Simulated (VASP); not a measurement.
**CoPdO2: cell size against the level of theory**

Aim: relax CoPdO2 at several levels and hold each cell against experiment. The levels: LDA, PBEsol, PBE, r2SCAN, PBE + D3(BJ), r2SCAN + rVV10, revPBE + D3(BJ) and PBE + D4. The start is a computed cell from the Materials Project.

Main program and level: VASP 6.6.1; LDA, DFT+U (Co d 4 eV), spin-polarised from a ferromagnetic start (one magnetic atom a cell); plane waves and PAW (Co, Pd, O), in the first sound run; inputs show where later runs differ.

**What experiment says.**

For PdCoO2, 3R delafossite (ground crystals grown by metathesis/flux), “Crystal-chemical origins of the ultrahigh conductivity of metallic delafossites” (2024, pmc:10869826) gives, by powder X-ray diffraction: lattice constant a (a, hexagonal axes, average over 26 flux crystal batches) 2.83088 ± 0.00078 Å [Average over 26 flux batches, less pure than CVT crystals; uncertainty is the standard …]; lattice constant c (c, hexagonal axes, average over 26 flux crystal batches) 17.7495 ± 0.0047 Å [Average over 26 flux batches, less pure than CVT crystals; uncertainty is the standard …].

This is a report of a sequence of runs, with most program output left out.

## 1. Set-up

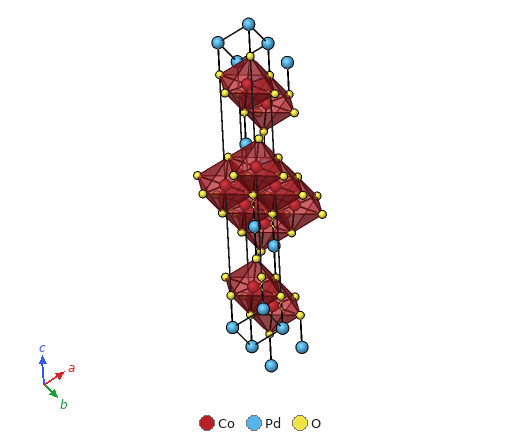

Start, viewed from a free direction; cobalt red, palladium blue, oxygen yellow. 1×2×1 cells are drawn. This picture shows the conventional cell, with its axes. Some periodic images of atoms are drawn too.

As a file:

```xyz
4
Lattice="1.4317 0.8266 5.9578 -1.4317 0.8266 5.9578 0.0000 -1.6532 5.9578" Properties=species:S:1:pos:R:3 pbc="T T T"
Co    0.0000    0.0000    8.9367
Pd    0.0000    0.0000    0.0000
O     0.0000    0.0000   15.8630
O     0.0000    0.0000    2.0103
```

## 2. Magnetic order: ferromagnetic

The properties of a magnet depend on its order, so a few collinear patterns are compared first on the cell as listed, beginning with all moments parallel. LDA, the lowest rung, knows the local density alone. A Hubbard U penalises fractional filling of the localised shell, which semilocal functionals favour.

The input, INCAR:

```
SYSTEM = CoPdO2
PREC = Accurate
ENCUT = 520
EDIFF = 1E-06
NELM = 100
ISMEAR = -1
SIGMA = 0.05
LREAL = .FALSE.
ALGO = Normal
GGA = CA
NBANDS = 25
ISPIN = 2
MAGMOM = 2 0 0 0
LDAU = .TRUE.
LDAUTYPE = 2
LDAUL = 2 -1 -1
LDAUU = 4 0 0
LDAUJ = 0 0 0
LDAUPRINT = 1
LASPH = .TRUE.
LMAXMIX = 4
LORBIT = 11
LWAVE = .FALSE.
LCHARG = .FALSE.
KPAR = 8
ISIF = 2
```

The input, POSCAR:

```
CoPdO2
1.0
    1.4316899074      0.8265865534      5.9577715763
   -1.4316899074      0.8265865534      5.9577715763
    0.0000000000     -1.6531731068      5.9577715763
Co Pd O
1 1 2
Direct
    0.5000000000      0.5000000000      0.5000000000
    0.0000000000      0.0000000000      0.0000000000
    0.8875240000      0.8875240000      0.8875240000
    0.1124760000      0.1124760000      0.1124760000
```

The input, KPOINTS:

```
Automatic mesh
0
Gamma
9 9 9
0 0 0
```

Potentials, in the order of the species: Co, Pd and O (PBE family, release 64).

On the command line:

```console
mpirun -np 8 vasp_std
```

It took 1.9 min on 8 MPI ranks of Intel Xeon Platinum 8488C (Sapphire Rapids), shared host; peak memory 3.2 GiB; 15 min of CPU time.

The PAW data sets were made with PBE, though LDA sets exist; this is a small mismatch. At this level the cell is under a tension of 4.4 GPa, so at these settings it is away from equilibrium.

This step gave:

```yaml
scf_cycles: 20
electrons: 31
bands: 25
irreducible_k_points: 85
symmetry_operations: 12
free_energy_toten: -26.67 eV
energy_at_zero_smearing: -26.67 eV
fermi_energy: 7.102 eV
pressure: -4.373 GPa
moment_of_the_cell_from_the_last_line_of_the_log: 1.991 μB
metallic: yes
```

Spin moment in the PAW sphere by atom:

```
atom  spin moment in the PAW sphere (μB)
 Co1                                2.06
 Pd2                               -0.02
  O3                               -0.03
  O4                               -0.03
```

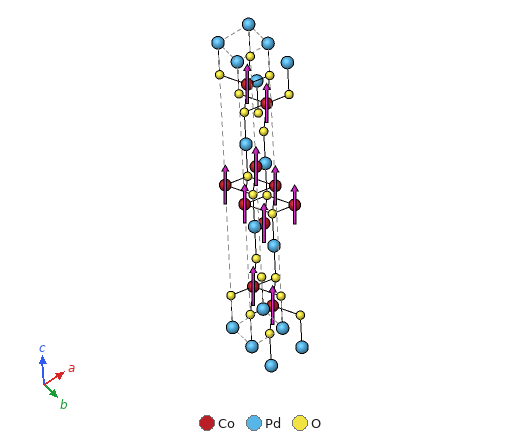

Spin moment in the PAW sphere as arrows, the longest 2.06 μB. Up and down stand for the sign. Arrows give size and sign along the axis of quantisation, drawn up and down the page. 1×2×1 conventional cells are drawn. Some periodic images of atoms are drawn too.

Force by atom:

```csv
atom,x (eV/Å),y (eV/Å),z (eV/Å),size
Co1,0.000,0.000,0.000,0.000
Pd2,0.000,0.000,0.000,0.000
O3,0.000,0.000,0.953,0.953
O4,0.000,0.000,-0.953,0.953
```

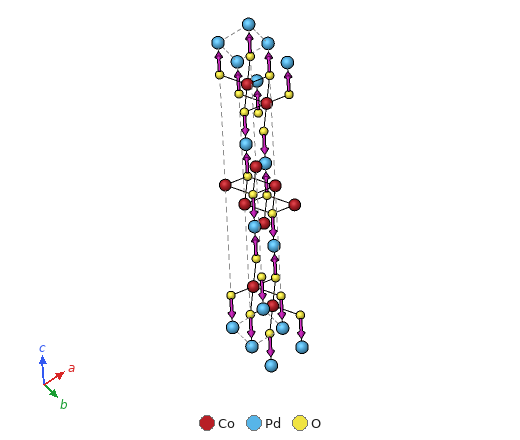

Force as arrows, the longest 0.953 eV/Å. 1×2×1 conventional cells are drawn. Some periodic images of atoms are drawn too.

The run ends ferromagnetic with a largest moment of 2.06 μB, and the mesh shows no gap.

## 3. Magnetic order: antiferromagnetic, q = (0, 0, 1/2)

This step: LDA, DFT+U (Co d 4 eV), spin-polarised from an antiferromagnetic start; plane waves and PAW (Co, Pd, O) (VASP 6.6.1).

System of this step: CoPdO2. Symmetry: R-3m, No. 166, trigonal system. The conventional cell has a = 2.863 Å, b = 2.863 Å, c = 17.873 Å, α = 90.00°, β = 90.00°, γ = 120.00°. Co has 6 O at 1.92 Å nearest. Nearest to Pd lie 2 O at 2.01 Å. Nearest to O lie 3 Co at 1.92 Å and 1 Pd at 2.01 Å. Farther neighbours and most contacts between anions are not listed.

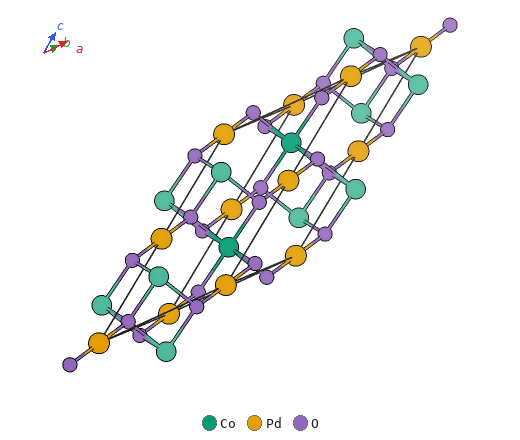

The cell of this step (cobalt teal, palladium orange, oxygen purple). Some periodic images of atoms are drawn too.

Next, a pattern with opposite moments, which needs a doubled cell; q is given in the reciprocal vectors of the primitive cell.

INCAR: that of step 2 with these lines changed.

```diff
@@ -10,5 +10,5 @@
 GGA = CA
-NBANDS = 25
+NBANDS = 43
 ISPIN = 2
-MAGMOM = 2 0 0 0
+MAGMOM = 2 -2 0 0 0 0 0 0
 LDAU = .TRUE.
```

The input, POSCAR:

```
CoPdO2
1.0
    1.4316899074      0.8265865534      5.9577715763
   -1.4316899074      0.8265865534      5.9577715763
    0.0000000000     -3.3063462136     11.9155431526
Co Pd O
2 2 4
Direct
    0.5000000000      0.5000000000      0.2500000000
    0.5000000000      0.5000000000      0.7500000000
    0.0000000000      0.0000000000      0.0000000000
    0.0000000000      0.0000000000      0.5000000000
    0.8875240000      0.8875240000      0.4437620000
    0.8875240000      0.8875240000      0.9437620000
    0.1124760000      0.1124760000      0.0562380000
    0.1124760000      0.1124760000      0.5562380000
```

The input, KPOINTS:

```
Automatic mesh
0
Gamma
9 9 5
0 0 0
```

On the command line:

```console
mpirun -np 8 vasp_std
```

It took 17 min on 8 MPI ranks; peak memory 7.1 GiB.

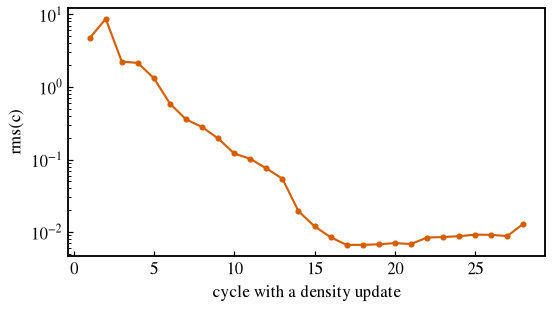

The change of the charge density, rms(c), over the last cycles.

The run was stopped at its time limit, by a STOPCAR file.

At the end rms(c) stands at 1e-02, with no steady fall over the second half of the cycles shown.

More ranks or a longer limit would be the way on.

## 4. Magnetic order: antiferromagnetic, q = (1/2, 1/2, 1/2)

INCAR is that of step 3.

The input, POSCAR:

```
CoPdO2
1.0
    2.8633798148      1.6531731068     11.9155431526
    0.0000000000      1.6531731068     11.9155431526
    1.4316899074     -0.8265865534     11.9155431526
Co Pd O
2 2 4
Direct
    0.7500000000      0.5000000000      0.5000000000
    0.2500000000      0.5000000000      0.5000000000
    0.0000000000      0.0000000000      0.0000000000
    0.5000000000      0.0000000000      0.0000000000
    0.5562380000      0.8875240000      0.8875240000
    0.0562380000      0.8875240000      0.8875240000
    0.9437620000      0.1124760000      0.1124760000
    0.4437620000      0.1124760000      0.1124760000
```

The input, KPOINTS:

```
Automatic mesh
0
Gamma
9 9 9
0 0 0
```

On the command line:

```console
mpirun -np 8 vasp_std
```

Wall time 17 min (8 MPI ranks).

The run was stopped at its time limit, by a STOPCAR file.

More ranks or a longer limit would be the way on.

## 5. Magnetic order: antiferromagnetic, q = (1/2, 1/2, 0)

INCAR is that of step 4.

The input, POSCAR:

```
CoPdO2
1.0
    2.8633798148      1.6531731068     11.9155431526
    0.0000000000      1.6531731068     11.9155431526
    0.0000000000     -1.6531731068      5.9577715763
Co Pd O
2 2 4
Direct
    0.0000000000      0.5000000000      0.5000000000
    0.5000000000      0.5000000000      0.5000000000
    0.0000000000      0.0000000000      0.0000000000
    0.5000000000      0.0000000000      0.0000000000
    0.0000000000      0.8875240000      0.8875240000
    0.5000000000      0.8875240000      0.8875240000
    0.0000000000      0.1124760000      0.1124760000
    0.5000000000      0.1124760000      0.1124760000
```

KPOINTS is that of step 4.

On the command line:

```console
mpirun -np 8 vasp_std
```

Elapsed: 17 min, on 8 MPI ranks.

The run was stopped at its time limit, by a STOPCAR file.

More ranks or a longer limit would be the way on.

## 6. Relaxation with LDA

This step: LDA, spin-polarised from a ferromagnetic start (one magnetic atom a cell); plane waves and PAW (Co, Pd, O) (VASP 6.6.1).

System of this step: CoPdO2. The structure is trigonal, space group R-3m (No. 166). Conventional cell: a = 2.863 Å, b = 2.863 Å, c = 17.873 Å, α = 90.00°, β = 90.00°, γ = 120.00°. Nearest to Co lie 6 O at 1.92 Å. Nearest to Pd lie 2 O at 2.01 Å. Nearest to O lie 3 Co at 1.92 Å and 1 Pd at 2.01 Å. Farther neighbours and most contacts between anions are not listed.

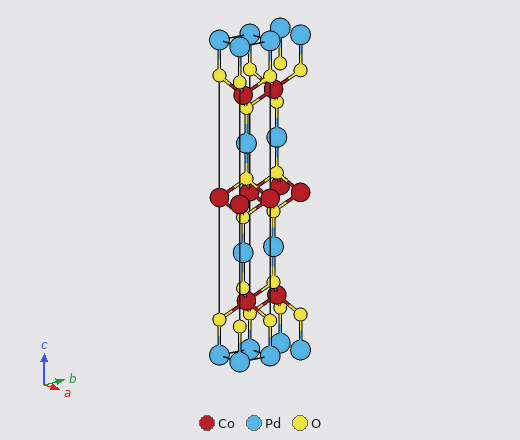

The cell of this step (cobalt red, palladium blue, oxygen yellow). 1×2×1 conventional cells are drawn. Some periodic images of atoms are drawn too.

The start need not lie at this functional's minimum. ISIF = 3 frees volume, shape and positions, and EDIFFG sets the threshold on forces and stress at which the search stops.

The input, INCAR:

```
SYSTEM = CoPdO2
PREC = Accurate
ENCUT = 560
EDIFF = 1E-06
NELM = 100
ISMEAR = -1
SIGMA = 0.05
LREAL = .FALSE.
ALGO = Normal
GGA = CA
NBANDS = 25
ISPIN = 2
MAGMOM = 2 0 0 0
LASPH = .TRUE.
LMAXMIX = 4
LORBIT = 11
LWAVE = .FALSE.
LCHARG = .FALSE.
KPAR = 8
IBRION = 2
NSW = 60
ISIF = 3
EDIFFG = -0.01
```

The input, POSCAR:

```
CoPdO2
1.0
    1.4316899074      0.8265865534      5.9577715763
   -1.4316899074      0.8265865534      5.9577715763
    0.0000000000     -1.6531731068      5.9577715763
Co Pd O
1 1 2
Direct
    0.5000000000      0.5000000000      0.5000000000
    0.0000000000      0.0000000000      0.0000000000
    0.8875240000      0.8875240000      0.8875240000
    0.1124760000      0.1124760000      0.1124760000
```

The input, KPOINTS:

```
Automatic mesh
0
Gamma
11 11 11
0 0 0
```

On the command line:

```console
mpirun -np 8 vasp_std
```

Elapsed: 15 min, on 8 MPI ranks; peak memory 4.3 GiB; 1.9 h of CPU time.

The moments of the start collapse, so the state is non-magnetic; other starts or orders were not tried. Oxides and halides of Co are often magnetic insulators, and a metal at this level, without U or exact exchange, may be an artefact. The run keeps the 12 symmetry operations of its start, so it cannot find a distortion of lower symmetry.

Relaxation path:

```
step  energy less that of the first step (eV)  largest force (eV/Å)  pressure (GPa)  volume (Å³)
   1                                   0.0000                0.2871          -17.12        42.30
   2                                   0.1619                0.6677           32.50        35.75
   3                                  -0.1768                0.0679           -0.60        39.36
   4                                  -0.1769                0.0762           -0.27        39.30
   5                                  -0.1769                0.0845            0.14        39.24
   6                                  -0.1794                0.0911            0.34        39.14
   7                                  -0.1795                0.0919            0.36        39.11
   8                                  -0.1796                0.0579           -0.51        39.22
   9                                  -0.1798                0.0095           -0.16        39.17
  10                                  -0.1798                0.0117           -0.08        39.17
  11                                  -0.1799                0.0009            0.05        39.14
```

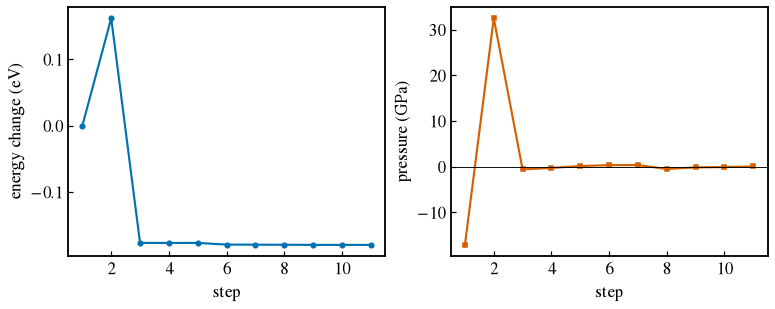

Energy and pressure along the relaxation.

```
conventional cell, symmetrised  before   after  change
                         a (Å)   2.863   2.786  -2.7 %
                         b (Å)   2.863   2.786  -2.7 %
                         c (Å)  17.873  17.469  -2.3 %
              volume (Å³/atom)   10.58    9.79  -7.5 %
```

The relaxed structure:

```
Co Pd O
1.0
     1.39304    0.80427    5.82309
    -1.39304    0.80427    5.82309
     0.00000   -1.60854    5.82309
Co Pd O
1 1 2
Direct
  0.50000 0.50000 0.50000
  0.00000 0.00000 0.00000
  0.88762 0.88762 0.88762
  0.11238 0.11238 0.11238
```

This step gave:

```
irreducible k-points            : 146
free energy (TOTEN)             : -30.01 eV
energy at zero smearing         : -30.01 eV
Fermi energy                    : 8.172 eV
pressure                        : 0.04569 GPa
SCF cycles over all ionic steps : 89
```

The spin moment in the PAW sphere vanishes on all atoms.

It ends with a largest force of 0.001 eV/Å and a pressure of 0.05 GPa. The conventional cell has a = 2.786 and c = 17.469 Å.

## 7. Relaxation with PBEsol

This step: PBEsol, spin-polarised from a ferromagnetic start (one magnetic atom a cell); plane waves and PAW (Co, Pd, O) (VASP 6.6.1).

PBEsol restores the gradient expansion of exchange and is tuned for the cells of solids.

INCAR: that of step 6 with these lines changed.

```diff
@@ -9,3 +9,3 @@
 ALGO = Normal
-GGA = CA
+GGA = PS
 NBANDS = 25
```

POSCAR is that of step 6.

KPOINTS is that of step 6.

On the command line:

```console
mpirun -np 8 vasp_std
```

Elapsed: 13 min, on 8 MPI ranks; peak memory 5.2 GiB.

The PAW data sets were made with PBE, which is usual practice but a small mismatch for other functionals.

The steps of the relaxation:

```csv
step,energy less that of the first step (eV),largest force (eV/Å),pressure (GPa),volume (Å³)
1,0.0000,0.1949,-10.78,42.30
2,0.0377,0.3952,16.16,38.09
3,-0.0721,0.0500,-0.26,40.33
4,-0.0721,0.0561,-0.02,40.29
5,-0.0731,0.0489,0.05,40.23
6,-0.0732,0.0450,0.06,40.21
7,-0.0733,0.0244,-0.03,40.22
8,-0.0733,0.0016,0.02,40.22
```

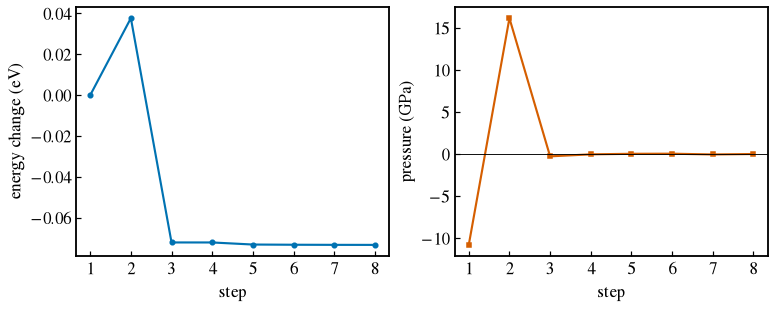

Energy and pressure along the relaxation.

| conventional cell, symmetrised | before | after | change |
| --- | --- | --- | --- |
| a (Å) | 2.863 | 2.813 | -1.8 % |
| b (Å) | 2.863 | 2.813 | -1.8 % |
| c (Å) | 17.873 | 17.611 | -1.5 % |
| volume (Å³/atom) | 10.58 | 10.05 | -4.9 % |

The relaxed structure:

```
Co Pd O
1.0
     1.40629    0.81192    5.87047
    -1.40629    0.81192    5.87047
     0.00000   -1.62384    5.87047
Co Pd O
1 1 2
Direct
  0.50000 0.50000 0.50000
  0.00000 0.00000 0.00000
  0.88756 0.88756 0.88756
  0.11244 0.11244 0.11244
```

This step gave:

* free energy (TOTEN): -27.78 eV
* energy at zero smearing: -27.78 eV
* Fermi energy: 7.949 eV
* pressure: 0.02126 GPa
* SCF cycles over all ionic steps: 68

It ends at 10.05 Å³/atom, -4.9 % from the start, with 0.02 GPa left. The conventional cell has a = 2.813 and c = 17.611 Å.

## 8. Relaxation with PBE

This step: PBE, spin-polarised from a ferromagnetic start (one magnetic atom a cell); plane waves and PAW (Co, Pd, O) (VASP 6.6.1).

PBE, the usual starting point, adds the gradient of the density.

INCAR: that of step 7 with these lines changed.

```diff
@@ -9,3 +9,3 @@
 ALGO = Normal
-GGA = PS
+GGA = PE
 NBANDS = 25
```

POSCAR is that of step 7.

KPOINTS is that of step 7.

On the command line:

```console
mpirun -np 8 vasp_std
```

Wall time 12 min (8 MPI ranks); peak memory 5.2 GiB.

Step by step:

```csv
step,energy less that of the first step (eV),largest force (eV/Å),pressure (GPa),volume (Å³)
1,0.0000,0.0961,-1.12,42.30
2,-0.0001,0.0472,1.32,41.85
3,-0.0011,0.0215,0.09,42.07
4,-0.0011,0.0229,0.28,42.07
5,-0.0008,0.0601,-0.54,42.19
6,-0.0011,0.0308,-0.05,42.09
7,-0.0011,0.0272,0.01,42.08
8,-0.0011,0.0252,0.05,42.08
9,-0.0012,0.0038,0.00,42.10
```

```csv
"conventional cell, symmetrised",before,after,change
a (Å),2.863,2.860,-0.1 %
b (Å),2.863,2.860,-0.1 %
c (Å),17.873,17.833,-0.2 %
volume (Å³/atom),10.58,10.52,-0.5 %
```

Final coordinates:

```xyz
4
Lattice="1.4299 0.8255 5.9442 -1.4299 0.8255 5.9442 0.0000 -1.6511 5.9442" Properties=species:S:1:pos:R:3 pbc="T T T"
Co    0.0000    0.0000    8.9163
Pd    0.0000    0.0000    0.0000
O     0.0000    0.0000   15.8236
O     0.0000    0.0000    2.0091
```

It ends at 10.52 Å³/atom, -0.5 % from the start, with 0.00 GPa left. The conventional cell has a = 2.860 and c = 17.833 Å.

## 9. Relaxation with r2SCAN

This step: r2SCAN, spin-polarised from a ferromagnetic start (one magnetic atom a cell); plane waves and PAW (Co, Pd, O) (VASP 6.6.1).

r2SCAN adds the kinetic-energy density, costs more than a GGA and is run with LASPH.

INCAR: that of step 8 with these lines changed.

```diff
@@ -9,3 +9,4 @@
 ALGO = Normal
-GGA = PE
+METAGGA = R2SCAN
+LASPH = .TRUE.
 NBANDS = 25
@@ -13,3 +14,2 @@
 MAGMOM = 2 0 0 0
-LASPH = .TRUE.
 LMAXMIX = 4
```

POSCAR is that of step 8.

KPOINTS is that of step 8.

On the command line:

```console
mpirun -np 8 vasp_std
```

Run time: 41 min. Hardware: 8 MPI ranks; peak memory 5.5 GiB; 5.4 h of CPU time.

Relaxation path:

```
step  energy less that of the first step (eV)  largest force (eV/Å)  pressure (GPa)  volume (Å³)
   1                                   0.0000                0.1447           -6.84        42.30
   2                                   0.0167                0.3402            9.69        39.60
   3                                  -0.0273                0.0536           -0.14        41.08
   4                                  -0.0273                0.0576            0.03        41.05
   5                                  -0.0283                0.0460            0.03        41.00
   6                                  -0.0284                0.0427            0.11        40.99
   7                                  -0.0284                0.0195           -0.23        41.02
   8                                  -0.0284                0.0038            0.05        41.01
```

```csv
"conventional cell, symmetrised",before,after,change
a (Å),2.863,2.828,-1.2 %
b (Å),2.863,2.828,-1.2 %
c (Å),17.873,17.758,-0.6 %
volume (Å³/atom),10.58,10.25,-3.1 %
```

The relaxed structure:

```xyz
4
Lattice="1.4142 0.8165 5.9192 -1.4142 0.8165 5.9192 0.0000 -1.6330 5.9192" Properties=species:S:1:pos:R:3 pbc="T T T"
Co    0.0000    0.0000    8.8789
Pd    0.0000    0.0000    0.0000
O     0.0000    0.0000   15.7614
O     0.0000    0.0000    1.9963
```

It ends at 10.25 Å³/atom, -3.1 % from the start, with 0.05 GPa left. The conventional cell has a = 2.828 and c = 17.758 Å.

## 10. Relaxation with PBE + D3(BJ)

This step: PBE with D3(BJ), spin-polarised from a ferromagnetic start (one magnetic atom a cell); plane waves and PAW (Co, Pd, O) (VASP 6.6.1).

A dispersion term adds the long-range attraction that semilocal functionals lack. D3 with Becke-Johnson damping keeps a finite attraction at short range.

INCAR: that of step 9 with these lines changed.

```diff
@@ -9,4 +9,4 @@
 ALGO = Normal
-METAGGA = R2SCAN
-LASPH = .TRUE.
+GGA = PE
+IVDW = 12
 NBANDS = 25
@@ -14,2 +14,3 @@
 MAGMOM = 2 0 0 0
+LASPH = .TRUE.
 LMAXMIX = 4
```

POSCAR is that of step 9.

KPOINTS is that of step 9.

On the command line:

```console
mpirun -np 8 vasp_std
```

Elapsed: 14 min, on 8 MPI ranks; peak memory 5.3 GiB.

It ends at 10.29 Å³/atom, -2.7 % from the start, with -0.02 GPa left. The conventional cell has a = 2.833 and c = 17.764 Å. Against plain PBE, the dispersion term moves a by -0.9 % and c by -0.4 %.

[end of part 1 of 2]

[Lines on the potential files, build, host, timing and source positions are cut from VASP's logs without a mark.]

[Logs are printed without paths, hosts, clocks, repeated set-up lines and the standing remarks that a program may print on its own settings, such as how far it seeks lower states.]

[Hosts, paths, dates, database ids (printed as entryN), source tags and the programs' standing remarks are cut or masked in the printed files.]

[A measured line is paired with the nearest computed mode of its activity, which favours agreement.]

[In band tables of VASP the shares of atoms and orbitals are scaled to a sum of 1 inside the atoms' spheres.]
